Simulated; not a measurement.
# ThBr4 (I4_1/amd): the host for defect calculations, part 3 of 5

Aim: the runs on the perfect crystal ThBr4 (I4_1/amd) that a defect calculation needs first.

Plane-wave PAW DFT, PBEsol; relaxation of the host's cell and atoms; PAW set soft_1 (the session's first sound run).

So far. Step 3 (Dielectric tensors of the host): The principal values of the electronic dielectric tensor are 4.38, 4.85 and 4.85. The principal values of the static dielectric tensor are 7.43, 12.45 and 12.45.

## 4. Defect free supercell relaxed in its symmetry

This step: plane-wave PAW DFT, PBEsol; relaxation of the defect-free supercell in its symmetry; PAW set soft_1.

System of this step: ThBr4 (I4_1/amd). The cell holds 80 atoms: 16 Th and 64 Br. Its edges and angles: a = 14.884 Å, b = 14.884 Å, c = 14.884 Å, α = 106.6°, β = 106.6°, γ = 115.4°.

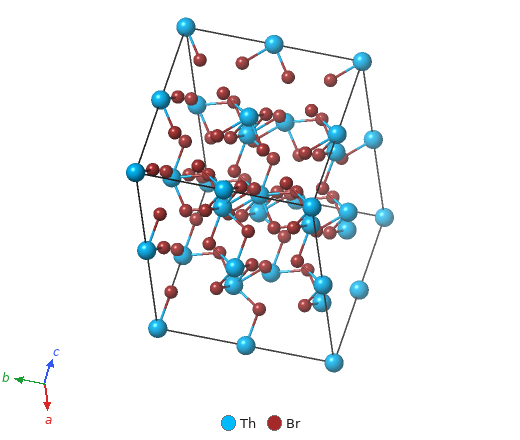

The cell of this step (thorium blue, bromine red). Bonds to atoms that aren't drawn are left out. Some periodic images of atoms are drawn too.

pristine.symmetric/input.yaml reads:

```yaml
crystal:
  lattice:
    - [-8.8966613127, 8.8966613127, 7.9516301766]
    - [8.8966613127, -8.8966613127, 7.9516301766]
    - [8.8966613127, 8.8966613127, -7.9516301766]
  atoms:
    - { symbol: Th, position: [0.375, 0.125, 0.25] }
    - { symbol: Th, position: [0.0, 0.0, 0.0] }
    - { symbol: Br, position: [0.1201461002, 0.4627019394, 0.1574441608] }
    - { symbol: Br, position: [0.3377019394, 0.4302577787, 0.0925558392] }
    - { symbol: Br, position: [0.0372980606, 0.1947422213, 0.1574441608] }
    - { symbol: Br, position: [0.2548538998, 0.1622980606, 0.0925558392] }
    - { symbol: Br, position: [0.0697422213, 0.1622980606, 0.4074441608] }
    - { symbol: Br, position: [0.0372980606, 0.3798538998, 0.3425558392] }
    - { symbol: Br, position: [0.3052577787, 0.4627019394, 0.3425558392] }
    - { symbol: Br, position: [0.3377019394, 0.2451461002, 0.4074441608] }
    - { symbol: Th, position: [0.375, 0.125, 0.75] }
    - { symbol: Th, position: [0.0, 0.0, 0.5] }
    - { symbol: Br, position: [0.1201461002, 0.4627019394, 0.6574441608] }
    - { symbol: Br, position: [0.3377019394, 0.4302577787, 0.5925558392] }
    - { symbol: Br, position: [0.0372980606, 0.1947422213, 0.6574441608] }
    - { symbol: Br, position: [0.2548538998, 0.1622980606, 0.5925558392] }
    - { symbol: Br, position: [0.0697422213, 0.1622980606, 0.9074441608] }
    - { symbol: Br, position: [0.0372980606, 0.3798538998, 0.8425558392] }
    - { symbol: Br, position: [0.3052577787, 0.4627019394, 0.8425558392] }
    - { symbol: Br, position: [0.3377019394, 0.2451461002, 0.9074441608] }
    - { symbol: Th, position: [0.375, 0.625, 0.25] }
    - { symbol: Th, position: [0.0, 0.5, 0.0] }
    - { symbol: Br, position: [0.1201461002, 0.9627019394, 0.1574441608] }
    - { symbol: Br, position: [0.3377019394, 0.9302577787, 0.0925558392] }
    - { symbol: Br, position: [0.0372980606, 0.6947422213, 0.1574441608] }
    - { symbol: Br, position: [0.2548538998, 0.6622980606, 0.0925558392] }
    - { symbol: Br, position: [0.0697422213, 0.6622980606, 0.4074441608] }
    - { symbol: Br, position: [0.0372980606, 0.8798538998, 0.3425558392] }
    - { symbol: Br, position: [0.3052577787, 0.9627019394, 0.3425558392] }
    - { symbol: Br, position: [0.3377019394, 0.7451461001, 0.4074441608] }
    - { symbol: Th, position: [0.375, 0.625, 0.75] }
    - { symbol: Th, position: [0.0, 0.5, 0.5] }
    - { symbol: Br, position: [0.1201461002, 0.9627019394, 0.6574441608] }
    - { symbol: Br, position: [0.3377019394, 0.9302577787, 0.5925558392] }
    - { symbol: Br, position: [0.0372980606, 0.6947422213, 0.6574441608] }
    - { symbol: Br, position: [0.2548538998, 0.6622980606, 0.5925558392] }
    - { symbol: Br, position: [0.0697422213, 0.6622980606, 0.9074441608] }
    - { symbol: Br, position: [0.0372980606, 0.8798538998, 0.8425558392] }
    - { symbol: Br, position: [0.3052577787, 0.9627019394, 0.8425558392] }
    - { symbol: Br, position: [0.3377019394, 0.7451461001, 0.9074441608] }
    - { symbol: Th, position: [0.875, 0.125, 0.25] }
    - { symbol: Th, position: [0.5, 0.0, 0.0] }
    - { symbol: Br, position: [0.6201461002, 0.4627019394, 0.1574441608] }
    - { symbol: Br, position: [0.8377019394, 0.4302577787, 0.0925558392] }
    - { symbol: Br, position: [0.5372980606, 0.1947422213, 0.1574441608] }
    - { symbol: Br, position: [0.7548538999, 0.1622980606, 0.0925558392] }
    - { symbol: Br, position: [0.5697422213, 0.1622980606, 0.4074441608] }
    - { symbol: Br, position: [0.5372980606, 0.3798538998, 0.3425558392] }
    - { symbol: Br, position: [0.8052577787, 0.4627019394, 0.3425558392] }
    - { symbol: Br, position: [0.8377019394, 0.2451461002, 0.4074441608] }
    - { symbol: Th, position: [0.875, 0.125, 0.75] }
    - { symbol: Th, position: [0.5, 0.0, 0.5] }
    - { symbol: Br, position: [0.6201461002, 0.4627019394, 0.6574441608] }
    - { symbol: Br, position: [0.8377019394, 0.4302577787, 0.5925558392] }
    - { symbol: Br, position: [0.5372980606, 0.1947422213, 0.6574441608] }
    - { symbol: Br, position: [0.7548538999, 0.1622980606, 0.5925558392] }
    - { symbol: Br, position: [0.5697422213, 0.1622980606, 0.9074441608] }
    - { symbol: Br, position: [0.5372980606, 0.3798538998, 0.8425558392] }
    - { symbol: Br, position: [0.8052577787, 0.4627019394, 0.8425558392] }
    - { symbol: Br, position: [0.8377019394, 0.2451461002, 0.9074441608] }
    - { symbol: Th, position: [0.875, 0.625, 0.25] }
    - { symbol: Th, position: [0.5, 0.5, 0.0] }
    - { symbol: Br, position: [0.6201461002, 0.9627019394, 0.1574441608] }
    - { symbol: Br, position: [0.8377019394, 0.9302577787, 0.0925558392] }
    - { symbol: Br, position: [0.5372980606, 0.6947422213, 0.1574441608] }
    - { symbol: Br, position: [0.7548538999, 0.6622980606, 0.0925558392] }
    - { symbol: Br, position: [0.5697422213, 0.6622980606, 0.4074441608] }
    - { symbol: Br, position: [0.5372980606, 0.8798538998, 0.3425558392] }
    - { symbol: Br, position: [0.8052577787, 0.9627019394, 0.3425558392] }
    - { symbol: Br, position: [0.8377019394, 0.7451461001, 0.4074441608] }
    - { symbol: Th, position: [0.875, 0.625, 0.75] }
    - { symbol: Th, position: [0.5, 0.5, 0.5] }
    - { symbol: Br, position: [0.6201461002, 0.9627019394, 0.6574441608] }
    - { symbol: Br, position: [0.8377019394, 0.9302577787, 0.5925558392] }
    - { symbol: Br, position: [0.5372980606, 0.6947422213, 0.6574441608] }
    - { symbol: Br, position: [0.7548538999, 0.6622980606, 0.5925558392] }
    - { symbol: Br, position: [0.5697422213, 0.6622980606, 0.9074441608] }
    - { symbol: Br, position: [0.5372980606, 0.8798538998, 0.8425558392] }
    - { symbol: Br, position: [0.8052577787, 0.9627019394, 0.8425558392] }
    - { symbol: Br, position: [0.8377019394, 0.7451461001, 0.9074441608] }
basis:
  ecutwfc: 420
  xc_grid: 2
hamiltonian:
  xc: pbesol
  pseudopotentials: { kind: paw, paw: { folder: soft_1 }, xc_functional: pbe }
kpoints:
  mp_grid: { grid: [1, 1, 1] }
scf:
  occupations: { method: fermi_dirac, width: 0.01 }
  max_iter: 100
  lower_state_search: "off"
output:
  forces: true
relax:
  f_tol: 0.015
  max_steps: 60
  escape_saddle: false
checkpoint:
  write: "../pristine.symmetric.run"
  compress: false
  write_wavefunctions: false
  write_every: 100000
```

On the command line:

```sh
dft run input.yaml --threads 4 --pin off --max-ram 17899MiB --backend cpu --events-out ev --progress --plain --runs-dir out
```

Numbers of over 12 decimals in the logs are rounded to 6 here.

Log:

```text
[...]
Crystal: 80 atoms, lattice volume = 2517.505 Å³
Basis set: ecut = 420 eV, 49135 PW (Γ), exchange–correlation on 200×200×200 points (8 copies of the dense FFT grid, shifted against one another)
Bands: 400, of which v1, the nominal top of the filled ones, is band 320 counted from 1 (319 counted from 0)
Symmetry: 128 space group operations
[...]
k-points: 1
[...]
SCF iter   1: F=—  HF=-384317.613249 eV  |F-HF|=—  |Δ(HF+E_count)|=         —  Δρ=8.40e-2  dr2=6.30e2  ethr=3.10e-3  ⟨swp⟩=5.0  Hψ=1390  notcnv=0
[...]
SCF iter   9: F=-384259.047228 eV  HF=-384259.047230 eV  |F-HF|=2.79e-6  |Δ(HF+E_count)|=   4.82e-7  Δρ=8.19e-6  dr2=4.24e-6  ethr=8.79e-10  ⟨swp⟩=4.0  Hψ=1282  notcnv=0
SCF 1 converged in 9 iterations: F = -384259.047228 eV  dr2 = 4.24e-6
[...]
relax step   1: F+E_penalty+E_count = -384259.04722759 eV  Δ(F+E_penalty+E_count) = +0.000e0 eV  max|allowed force component| = 1.100e-2 eV/Å  Δτ_max = 0.0000 Å  (9 SCF iters, dr2 threshold 5.63e-6 eV, accepted)
[...]
SCF iter   3: F=-384259.047230 eV  HF=-384259.047230 eV  |F-HF|=1.84e-7  |Δ(HF+E_count)|=   2.42e-7  Δρ=1.53e-6  dr2=8.51e-8  ethr=1.56e-11  ⟨swp⟩=4.0  Hψ=1168  notcnv=0
SCF 2 converged in 3 iterations: F = -384259.047230 eV  dr2 = 8.51e-8
relax step   2: F+E_penalty+E_count = -384259.04723034 eV  Δ(F+E_penalty+E_count) = -2.751e-6 eV  max|allowed force component| = 1.109e-2 eV/Å  Δτ_max = 0.0000 Å  (3 SCF iters, accepted)
[...]
the band table was solved once a step of the walk had ended and its energy, with any forces and stress, was formed, with the checks that follow a solve (1623 applications of the Hamiltonian). They found nothing against the state; [...]
SCF converged after 3 iterations
Free energy (F): -384259.047230 eV
[...]
Internal energy: -384259.047230 eV  (E = F + TS)
E sigma→0 (E₀):  -384259.047230 eV
Fermi energy:    6.095217 eV
[...]
--- Forces (eV/Å), atoms counted from 1 ---
  atom   1  Th     0.00000000    -0.00000000    -0.00000000
  atom   2  Th     0.00000000    -0.00000000     0.00000000
  atom   3  Br    -0.00000000    -0.01109033    -0.00301172
  atom   4  Br     0.01109033     0.00000000    -0.00301172
  atom   5  Br    -0.01109033     0.00000000     0.00301172
  atom   6  Br    -0.00000000     0.01109033     0.00301172
  atom   7  Br    -0.00000000    -0.01109033     0.00301172
  atom   8  Br     0.01109033     0.00000000     0.00301172
  atom   9  Br    -0.00000000     0.01109033    -0.00301172
  atom  10  Br    -0.01109033     0.00000000    -0.00301172
  atom  11  Th     0.00000000    -0.00000000    -0.00000000
  atom  12  Th     0.00000000    -0.00000000    -0.00000000
  atom  13  Br    -0.00000000    -0.01109033    -0.00301172
  atom  14  Br     0.01109033     0.00000000    -0.00301172
  atom  15  Br    -0.01109033     0.00000000     0.00301172
  atom  16  Br    -0.00000000     0.01109033     0.00301172
  atom  17  Br    -0.00000000    -0.01109033     0.00301172
  atom  18  Br     0.01109033    -0.00000000     0.00301172
  atom  19  Br    -0.00000000     0.01109033    -0.00301172
  atom  20  Br    -0.01109033    -0.00000000    -0.00301172
  atom  21  Th     0.00000000    -0.00000000    -0.00000000
  atom  22  Th     0.00000000     0.00000000    -0.00000000
  atom  23  Br    -0.00000000    -0.01109033    -0.00301172
  atom  24  Br     0.01109033     0.00000000    -0.00301172
  atom  25  Br    -0.01109033     0.00000000     0.00301172
  atom  26  Br    -0.00000000     0.01109033     0.00301172
  atom  27  Br    -0.00000000    -0.01109033     0.00301172
  atom  28  Br     0.01109033    -0.00000000     0.00301172
  atom  29  Br    -0.00000000     0.01109033    -0.00301172
  atom  30  Br    -0.01109033    -0.00000000    -0.00301172
  atom  31  Th     0.00000000    -0.00000000    -0.00000000
  atom  32  Th     0.00000000    -0.00000000     0.00000000
  atom  33  Br    -0.00000000    -0.01109033    -0.00301172
  atom  34  Br     0.01109033     0.00000000    -0.00301172
  atom  35  Br    -0.01109033     0.00000000     0.00301172
  atom  36  Br    -0.00000000     0.01109033     0.00301172
  atom  37  Br    -0.00000000    -0.01109033     0.00301172
  atom  38  Br     0.01109033    -0.00000000     0.00301172
  atom  39  Br    -0.00000000     0.01109033    -0.00301172
  atom  40  Br    -0.01109033     0.00000000    -0.00301172
[...]
atom  69  Br    -0.00000000     0.01109033    -0.00301172
  atom  70  Br    -0.01109033     0.00000000    -0.00301172
  atom  71  Th     0.00000000    -0.00000000     0.00000000
  atom  72  Th     0.00000000     0.00000000     0.00000000
  atom  73  Br    -0.00000000    -0.01109033    -0.00301172
  atom  74  Br     0.01109033    -0.00000000    -0.00301172
  atom  75  Br    -0.01109033     0.00000000     0.00301172
  atom  76  Br    -0.00000000     0.01109033     0.00301172
  atom  77  Br    -0.00000000    -0.01109033     0.00301172
  atom  78  Br     0.01109033    -0.00000000     0.00301172
  atom  79  Br    -0.00000000     0.01109033    -0.00301172
  atom  80  Br    -0.01109033     0.00000000    -0.00301172
  max |Σ_I F_I| component: 3.47e-17 eV/Å
--- Band table (eV) ---
[...]
--- Relaxed structure (2 steps of the walk, 2 accepted, 0 SCFs on fresh bases) ---
  F+E_penalty+E_count = -384259.04723034 eV   max|allowed force component| = 1.109e-2 eV/Å
  atoms:
    - { symbol: Th, position: [0.375000, 0.125000, 0.250000] }
    - { symbol: Th, position: [-1.3205582428238584e-18, -2.558717127227349e-18, 0.0] }
    - { symbol: Br, position: [0.120146, 0.462702, 0.157444] }
    - { symbol: Br, position: [0.337702, 0.430258, 0.092556] }
    - { symbol: Br, position: [0.037298, 0.194742, 0.157444] }
    - { symbol: Br, position: [0.254854, 0.162298, 0.092556] }
    - { symbol: Br, position: [0.069742, 0.162298, 0.407444] }
    - { symbol: Br, position: [0.037298, 0.379854, 0.342556] }
    - { symbol: Br, position: [0.305258, 0.462702, 0.342556] }
    - { symbol: Br, position: [0.337702, 0.245146, 0.407444] }
    - { symbol: Th, position: [0.375000, 0.125000, 0.750000] }
    - { symbol: Th, position: [0.0, 0.0, 0.5] }
    - { symbol: Br, position: [0.120146, 0.462702, 0.657444] }
    - { symbol: Br, position: [0.337702, 0.430258, 0.592556] }
    - { symbol: Br, position: [0.037298, 0.194742, 0.657444] }
    - { symbol: Br, position: [0.254854, 0.162298, 0.592556] }
    - { symbol: Br, position: [0.069742, 0.162298, 0.907444] }
    - { symbol: Br, position: [0.037298, 0.379854, 0.842556] }
    - { symbol: Br, position: [0.305258, 0.462702, 0.842556] }
    - { symbol: Br, position: [0.337702, 0.245146, 0.907444] }
    - { symbol: Th, position: [0.375000, 0.625, 0.250000] }
    - { symbol: Th, position: [0.0, 0.5, 0.0] }
    - { symbol: Br, position: [0.120146, 0.962702, 0.157444] }
    - { symbol: Br, position: [0.337702, 0.930258, 0.092556] }
    - { symbol: Br, position: [0.037298, 0.694742, 0.157444] }
    - { symbol: Br, position: [0.254854, 0.662298, 0.092556] }
    - { symbol: Br, position: [0.069742, 0.662298, 0.407444] }
    - { symbol: Br, position: [0.037298, 0.879854, 0.342556] }
    - { symbol: Br, position: [0.305258, 0.962702, 0.342556] }
    - { symbol: Br, position: [0.337702, 0.745146, 0.407444] }
    - { symbol: Th, position: [0.375, 0.625, 0.75] }
    - { symbol: Th, position: [0.0, 0.5, 0.5] }
    - { symbol: Br, position: [0.120146, 0.962702, 0.657444] }
    - { symbol: Br, position: [0.337702, 0.930258, 0.592556] }
    - { symbol: Br, position: [0.037298, 0.694742, 0.657444] }
    - { symbol: Br, position: [0.254854, 0.662298, 0.592556] }
    - { symbol: Br, position: [0.069742, 0.662298, 0.907444] }
    - { symbol: Br, position: [0.037298, 0.879854, 0.842556] }
    - { symbol: Br, position: [0.305258, 0.962702, 0.842556] }
    - { symbol: Br, position: [0.337702, 0.745146, 0.907444] }
    - { symbol: Th, position: [0.875, 0.125, 0.250000] }
    - { symbol: Th, position: [0.5, 0.0, 0.0] }
    - { symbol: Br, position: [0.620146, 0.462702, 0.157444] }
    - { symbol: Br, position: [0.837702, 0.430258, 0.092556] }
    - { symbol: Br, position: [0.537298, 0.194742, 0.157444] }
    - { symbol: Br, position: [0.754854, 0.162298, 0.092556] }
    - { symbol: Br, position: [0.569742, 0.162298, 0.407444] }
    - { symbol: Br, position: [0.537298, 0.379854, 0.342556] }
    - { symbol: Br, position: [0.805258, 0.462702, 0.342556] }
    - { symbol: Br, position: [0.837702, 0.245146, 0.407444] }
    - { symbol: Th, position: [0.875000, 0.125000, 0.750000] }
    - { symbol: Th, position: [0.5, 0.0, 0.5] }
[...]
- { symbol: Th, position: [0.875000, 0.625000, 0.250000] }
    - { symbol: Th, position: [0.5, 0.5, 0.0] }
[...]
- { symbol: Br, position: [0.569742, 0.662298, 0.407444] }
    - { symbol: Br, position: [0.537298, 0.879854, 0.342556] }
    - { symbol: Br, position: [0.805258, 0.962702, 0.342556] }
    - { symbol: Br, position: [0.837702, 0.745146, 0.407444] }
    - { symbol: Th, position: [0.875000, 0.625, 0.750000] }
    - { symbol: Th, position: [0.5, 0.5, 0.5] }
    - { symbol: Br, position: [0.620146, 0.962702, 0.657444] }
    - { symbol: Br, position: [0.837702, 0.930258, 0.592556] }
    - { symbol: Br, position: [0.537298, 0.694742, 0.657444] }
    - { symbol: Br, position: [0.754854, 0.662298, 0.592556] }
    - { symbol: Br, position: [0.569742, 0.662298, 0.907444] }
    - { symbol: Br, position: [0.537298, 0.879854, 0.842556] }
    - { symbol: Br, position: [0.805258, 0.962702, 0.842556] }
    - { symbol: Br, position: [0.837702, 0.745146, 0.907444] }
```

Wall time 47 s (4 threads of Arm Neoverse V2, shared host); peak memory 3 GiB.

No atom moved by 0.005 Å in the relaxation.

[end of part 3 of 5]

[Logs are printed without paths, hosts, clocks, repeated set-up lines and the standing remarks that a program may print on its own settings, such as how far it seeks lower states.]

[Hosts, paths, dates, database ids (printed as entryN), source tags and the programs' standing remarks are cut or masked in the printed files.]

[Runs of the host that timed out are not shown.]

[For some hosts the program warned that the k-mesh of the response run may be too coarse for force constants and the static dielectric constant; such warnings are not always shown.]
